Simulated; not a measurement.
Run report: Cu3Sn (charge −0.1), single-point calculation

- system: Cu3Sn (8 atoms in the cell, total charge −0.1)
- method: DFT PBE, scalar-relativistic, plane waves, PAW, no spin polarisation

The structure derives from an entry of the Crystallography Open Database. Figures and captions count atoms from 1; the log counts them from 0 in places.

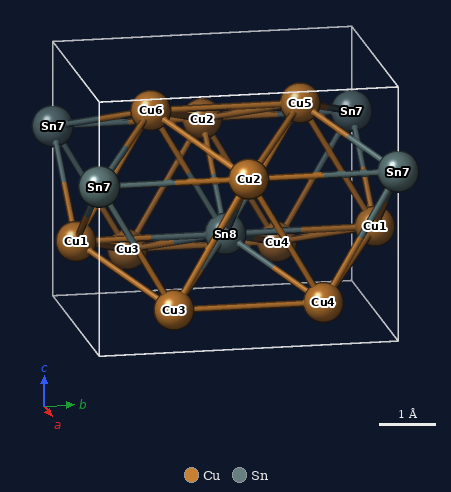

The input geometry (ball-and-stick view of the cell of the calculation, seen slightly off an axis; atoms are numbered from 1 in the order of the input). Near neighbours in the crystal (not all of them lie inside the picture): Cu has 8 Cu at 2.68 to 2.75 Å and 4 Sn at 2.68 to 2.75 Å; Sn has 12 Cu at 2.68 to 2.75 Å.

Input:
```yaml
crystal:
  lattice:
    - [4.32, 0.0, 0.0]
    - [0.0, 5.49, 0.0]
    - [0.0, 0.0, 4.74]
  atoms:
    - { symbol: Cu, position: [0.5, 0.0, 0.333] }
    - { symbol: Cu, position: [0.0, 0.5, 0.667] }
    - { symbol: Cu, position: [0.0, 0.25, 0.167] }
    - { symbol: Cu, position: [0.0, 0.75, 0.167] }
    - { symbol: Cu, position: [0.5, 0.75, 0.833] }
    - { symbol: Cu, position: [0.5, 0.25, 0.833] }
    - { symbol: Sn, position: [0.0, 0.0, 0.667] }
    - { symbol: Sn, position: [0.5, 0.5, 0.333] }
total_charge: -0.1
basis:
  ecutwfc: 500
  fft_grid_basis: typed
kpoints:
  mp_grid: { grid: [8, 6, 8] }
hamiltonian:
  xc: pbe
  pseudopotentials: { kind: paw }
scf:
  occupations: { method: gaussian, width: 0.05 }
output:
  forces: true
  stress: true
  eigenvalues: true
  bader: true
  write_density: true
  volumetric_format: npy
```

Command:
```bash
dft run input.yaml --threads 2 --pin off --max-ram 4096MiB --backend cpu --events-out ev --progress --plain --runs-dir out
```

What the program printed:
```
Engine: dft, x86_64-unknown-linux-gnu
Pseudopotentials: kind: paw
Pseudopotential: Cu, paw, valence charge 19, recommended cutoff 420 eV (normal), Cu.paw
Pseudopotential: Sn, paw, valence charge 14, recommended cutoff 420 eV (normal), Sn.paw
Functional definition: PBE
  parameter kappa = 0.804
  parameter beta = 0.06672455060314922
  exchange = pbe_x(kappa = kappa, mu = beta*pi^2/3)
  correlation = pbe_c(beta = beta)
Crystal: 8 atoms, lattice volume = 112.418 Å³
Basis set: ecut = 500 eV, 2843 PW (Γ), exchange–correlation on 64×90×72 points (8 copies of the dense FFT grid, shifted against one another)
Bands: 86, of which v1, the nominal top of the filled ones, is band 71 counted from 1 (70 counted from 0)
Symmetry: 8 space group operations
Space group: Pmmn (ITA 59), of the structure as read, at distance tolerance 4.8e-5 Å
k-points: 100 of 384
Non-local potential: Cu, projectors of the file, l = 0: 3, l = 1: 2, l = 2: 3, l = 3: 1
Non-local potential: Sn, projectors of the file, l = 0: 2, l = 1: 2, l = 2: 2, l = 3: 2
PAW form: soft (Blöchl's): semilocal exchange-correlation on the pseudo side does not see the compensation charge
PAW one-centre angular grid: Cu, 590 points (default); XC on 64 Gauss nodes
PAW one-centre angular grid: Sn, 590 points (default); XC on 64 Gauss nodes
Initial density: superposition of atomic densities (neutral atoms scaled as one to the charged cell's electrons: chi_scale 0, normalization atom), corrected by the library's trained network
Initial wavefunctions: pseudopotential atomic-orbital guess
Functional: x = pbe(κ = 0.804, μ = 0.2195149727645171), c = pbe(β = 0.06672455060314922)
SCF iter   1: F=—  HF=-51797.609639 eV  |F-HF|=—  |Δ(HF+E_count)|=         —  Δρ=1.20e-2  dr2=9.88e-2  ethr=1.77e-3  ⟨swp⟩=6.0  Hψ=31711  notcnv=0  defer=30
preconditioner: auto → Kerker (q_TF=auto, 2.837 Å⁻¹)  [metal: Δε(μ)=0.012 eV  Ē_g=13.122 eV  σ=0.050 eV  W_gap=0.14  n_scr=38 (ndim 8)  ℏωp=34.0 eV  f_vac=0.000  D(μ)=2.35/eV (n_scr^D=14)]
SCF iter   2: F=—  HF=-51797.591883 eV  |F-HF|=—  |Δ(HF+E_count)|=   1.78e-2  Δρ=2.04e-3  dr2=4.42e-3  ethr=6.95e-5  ⟨swp⟩=2.0  Hψ=13042  notcnv=0  defer=836
SCF iter   3: F=—  HF=-51797.590395 eV  |F-HF|=—  |Δ(HF+E_count)|=   1.49e-3  Δρ=1.35e-3  dr2=2.14e-3  ethr=3.11e-6  ⟨swp⟩=2.0  Hψ=11280  notcnv=0  defer=836
SCF iter   4: F=—  HF=-51797.590473 eV  |F-HF|=—  |Δ(HF+E_count)|=   7.74e-5  Δρ=4.36e-4  dr2=1.97e-4  ethr=1.51e-6  ⟨swp⟩=2.0  Hψ=11228  notcnv=0  defer=836
SCF iter   5: F=—  HF=-51797.590567 eV  |F-HF|=—  |Δ(HF+E_count)|=   9.41e-5  Δρ=1.03e-4  dr2=1.43e-5  ethr=1.39e-7  ⟨swp⟩=2.1  Hψ=12646  notcnv=0  defer=836
SCF iter   6: F=—  HF=-51797.590549 eV  |F-HF|=—  |Δ(HF+E_count)|=   1.77e-5  Δρ=7.32e-5  dr2=5.23e-6  ethr=1.01e-8  ⟨swp⟩=2.0  Hψ=14850  notcnv=0  defer=836
SCF iter   7: F=—  HF=-51797.590548 eV  |F-HF|=—  |Δ(HF+E_count)|=   1.10e-6  Δρ=3.29e-5  dr2=9.21e-7  ethr=3.68e-9  ⟨swp⟩=2.0  Hψ=11150  notcnv=0  defer=836
SCF iter   8: F=-51797.590548 eV  HF=-51797.590548 eV  |F-HF|=3.42e-8  |Δ(HF+E_count)|=   2.47e-7  Δρ=4.69e-6  dr2=3.86e-8  ethr=7.04e-11  ⟨swp⟩=8.2  Hψ=42837  notcnv=0
SCF 1 converged in 8 iterations: F = -51797.590548 eV  dr2 = 3.86e-8
  greatest PAW one-centre occupation: 1.000 electrons in one spin orbital (limit 2), on the Cu atom at site 1 (counted from 0), in its partial waves of l = 0
```

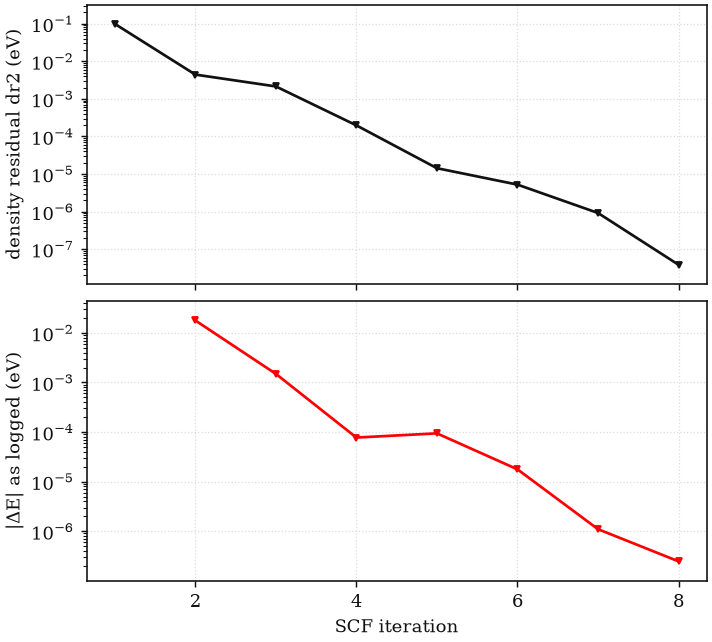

Convergence of the self-consistent field: density residual dr2 and size of the energy change against the SCF iteration. The residual falls at every step.

```
SCF converged after 8 iterations
Free energy (F): -51797.590548 eV
Harris-Foulkes:  -51797.590548 eV  (|F-HF|=3.42e-8)
Internal energy: -51797.587703 eV  (E = F + TS)
E sigma→0 (E₀):  -51797.589126 eV
Entropy (-TS):   -0.002844 eV (-0.356 meV/atom)
Fermi energy:    16.506587 eV
--- Per-component energies (eV) ---
  E_band       = -2253.736551
  E_kinetic    = 2180.913869
  E_local      = -27265.808942  (includes V_loc(G=0)·N_el)
  E_nonlocal   = 2297.106699
  E_hartree    = 12444.178819
  E_xc         = -1302.502876
  E_vxc        = -886.519327  (∫ρ·V_xc dr)
  E_paw        = -18275.745024  (= ΣΔE_a)
  E_vpaw       = -3467.792938  (= ΣTr[D̂ρ^β])
  E_aug_tail   = 0.000904  (compensation charges beyond the density's cutoff)
  E_ewald      = -21875.731153
  E_smearing   = -0.002844  (= −TS)
  E_closure    = 0.000000  (closes the sum)
  E_deformation_potential = -2.214042  (in the stress; not in F)
  Σ components = -51797.590548   (vs F -51797.590548, Δ=0.00e0)
--- Forces (eV/Å), atoms counted from 1 ---
  atom   1  Cu     0.00000000     0.00000000    -0.51987254
  atom   2  Cu     0.00000000     0.00000000     0.51987254
  atom   3  Cu     0.00000000    -0.05663571    -0.33511579
  atom   4  Cu    -0.00000000     0.05663571    -0.33511579
  atom   5  Cu    -0.00000000    -0.05663571     0.33511579
  atom   6  Cu    -0.00000000     0.05663571     0.33511579
  atom   7  Sn     0.00000000     0.00000000     0.26914802
  atom   8  Sn     0.00000000     0.00000000    -0.26914802
  max |Σ_I F_I| component: 5.55e-17 eV/Å
--- Stress (GPa, compression-positive) ---
        5.599535       0.000000       0.000000
        0.000000       3.189891       0.000000
        0.000000       0.000000       4.329256
  P = ⅓ Tr σ = 4.3729 GPa (43.729 kbar)
--- Band table (eV; the first three rows and the last of 100) ---
  k-point 0: bands = ["-96.5325", "-96.5313", "-96.5253", "-96.5250", "-96.5243", "-96.5228", "-53.9454", "-53.9365", "-53.9329", "-53.9300", "-53.9296", "-53.9266", "-53.9265", "-53.9217", "-53.9160", "-53.9140", "-53.9066", "-53.9026", "-53.8857", "-53.8806", "-53.8685", "-53.8628", "-53.8608", "-53.8597", "-5.1795", "-5.1734", "-5.1614", "-5.1590", "-5.1527", "-5.1483", "-5.1482", "-5.1376", "-5.1350", "-5.1238", "4.9236", "8.3297", "10.1787", "11.4026", "11.6704", "11.9152", "11.9984", "12.0531", "12.1210", "12.2121", "12.3858", "12.5430", "12.6728", "12.6875", "12.8817", "12.8949", "12.9747", "13.1361", "13.2005", "13.3027", "13.3506", "13.5337", "13.5537", "13.5851", "13.6423", "13.7478", "13.7725", "13.8059", "13.8465", "13.8927", "13.9288", "14.1296", "14.1502", "14.4747", "14.7122", "15.4629", "17.2314", "18.2450", "18.3934", "18.8735", "19.3281", "19.6683", "20.1630", "20.7643", "21.0466", "21.5555", "21.6848", "23.7774", "23.8733", "25.0215", "26.3244", "26.6062"]
  k-point 1: bands = ["-96.5325", "-96.5313", "-96.5255", "-96.5250", "-96.5242", "-96.5228", "-53.9452", "-53.9367", "-53.9326", "-53.9313", "-53.9293", "-53.9266", "-53.9265", "-53.9215", "-53.9153", "-53.9142", "-53.9066", "-53.9024", "-53.8855", "-53.8805", "-53.8688", "-53.8632", "-53.8608", "-53.8596", "-5.1789", "-5.1733", "-5.1614", "-5.1580", "-5.1527", "-5.1482", "-5.1479", "-5.1389", "-5.1354", "-5.1240", "5.0221", "8.2694", "10.2744", "10.8846", "11.7524", "11.8517", "12.0537", "12.1310", "12.2217", "12.2364", "12.3731", "12.5317", "12.6388", "12.6935", "12.8132", "12.9112", "12.9903", "13.1606", "13.1818", "13.2654", "13.2966", "13.4080", "13.5339", "13.5450", "13.6344", "13.7405", "13.7523", "13.8241", "13.9045", "13.9527", "14.1417", "14.1428", "14.1935", "14.2386", "14.7021", "16.3158", "17.0294", "17.5106", "17.6046", "19.2123", "19.7170", "20.2411", "20.3093", "20.8517", "20.9835", "21.4035", "21.4613", "24.7000", "24.7337", "25.1808", "25.4862", "25.7034"]
  k-point 2: bands = ["-96.5323", "-96.5313", "-96.5258", "-96.5250", "-96.5241", "-96.5228", "-53.9447", "-53.9371", "-53.9327", "-53.9318", "-53.9303", "-53.9266", "-53.9265", "-53.9205", "-53.9147", "-53.9139", "-53.9066", "-53.9020", "-53.8848", "-53.8805", "-53.8695", "-53.8640", "-53.8608", "-53.8595", "-5.1775", "-5.1731", "-5.1611", "-5.1556", "-5.1524", "-5.1478", "-5.1471", "-5.1421", "-5.1365", "-5.1243", "5.3081", "8.0049", "10.2990", "10.5524", "11.6301", "11.7197", "12.1050", "12.1398", "12.3395", "12.4118", "12.4750", "12.4821", "12.5078", "12.6651", "12.7222", "12.9449", "12.9558", "13.1450", "13.1602", "13.1753", "13.2142", "13.4856", "13.5210", "13.5564", "13.6088", "13.6698", "13.7128", "13.7218", "13.9299", "13.9953", "14.0898", "14.1167", "14.1709", "14.6831", "14.9289", "16.1958", "16.5643", "17.3915", "17.9280", "18.6700", "19.5603", "20.4005", "20.5820", "20.7012", "21.1006", "22.3356", "22.7961", "24.1677", "24.8151", "24.8400", "24.8859", "25.6456"]
  k-point 99: bands = ["-96.5312", "-96.5312", "-96.5247", "-96.5247", "-96.5247", "-96.5247", "-53.9407", "-53.9407", "-53.9330", "-53.9330", "-53.9280", "-53.9280", "-53.9184", "-53.9184", "-53.9146", "-53.9146", "-53.9107", "-53.9107", "-53.8763", "-53.8763", "-53.8673", "-53.8673", "-53.8643", "-53.8643", "-5.1620", "-5.1620", "-5.1568", "-5.1568", "-5.1449", "-5.1449", "-5.1424", "-5.1424", "-5.1387", "-5.1387", "7.9091", "7.9091", "10.1239", "10.1239", "10.6965", "10.6965", "11.4318", "11.4318", "12.2843", "12.2843", "12.5962", "12.5962", "12.6719", "12.6719", "12.9076", "12.9076", "12.9806", "12.9806", "13.1980", "13.1980", "13.2604", "13.2604", "13.4602", "13.4602", "13.4881", "13.4881", "13.8284", "13.8284", "13.9528", "13.9528", "13.9685", "13.9685", "14.1104", "14.1104", "14.2379", "14.2379", "14.2834", "14.2834", "21.6665", "21.6665", "21.8530", "21.8530", "22.8477", "22.8477", "23.1727", "23.1727", "25.0791", "25.0791", "25.5782", "25.5782", "25.9262", "25.9262"]
--- Bader charges: 8 sites ---
  site symbol  charge [e]  shift [e]
     0     Cu     -0.0998     0.0004
     1     Cu     -0.0998     0.0004
     2     Cu     -0.1033     0.0004
     3     Cu     -0.1032     0.0004
     4     Cu     -0.1032     0.0004
     5     Cu     -0.1033     0.0004
     6     Sn      0.2563     0.0011
     7     Sn      0.2563     0.0011
  estimated error of the sums over rays = 4.4e-4 e
```

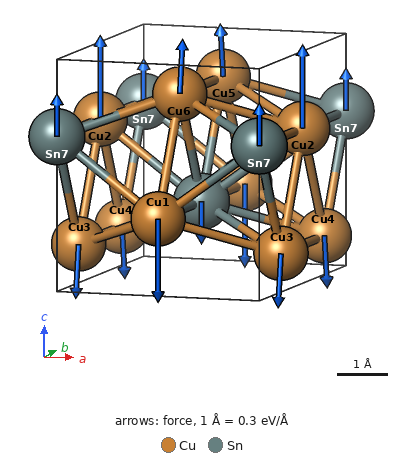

Forces on the atoms as blue arrows (ball-and-stick view of the cell of the calculation, seen slightly off an axis; atoms are numbered from 1 in the order of the input). The largest act on Cu1, Cu2 (0.52 eV/Å); Cu3, Cu4, Cu5, Cu6 (0.34 eV/Å); Sn7, Sn8 (0.27 eV/Å). The geometry is not a stationary point of this energy.

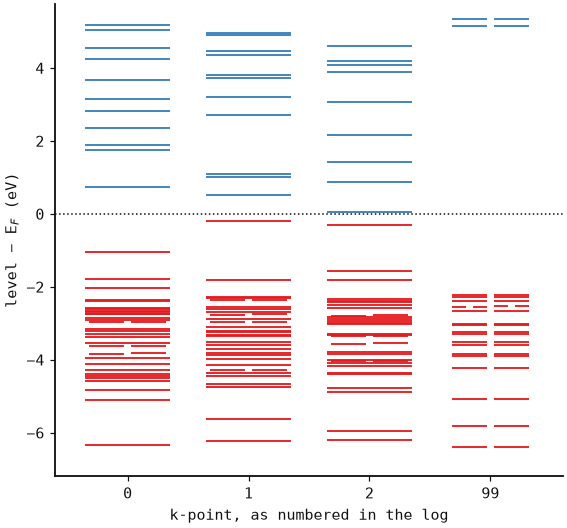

Kohn–Sham levels near the Fermi level (dotted) at the few k-points that the log prints; levels within 0.02 eV of each other stand side by side. The system is metallic on the full mesh.

Key numbers:

- outcome: converged
- space group (tolerance 0.01 Å): Pmmn (59)
- electrons treated: 142.100
- free energy: −51797.5905 eV
- Fermi energy: 16.507 eV
- gap on the k-point mesh: none (metallic)
- pressure: 4.37 GPa
- largest force (length of the vector): 0.520 eV/Å
- hardware: 2 threads of Intel Xeon @ 2.90GHz (Ice Lake), 32 GiB of memory available, shared host
- wall time: 60 s (CPU time 2 min)
- peak memory: 1.1 GiB
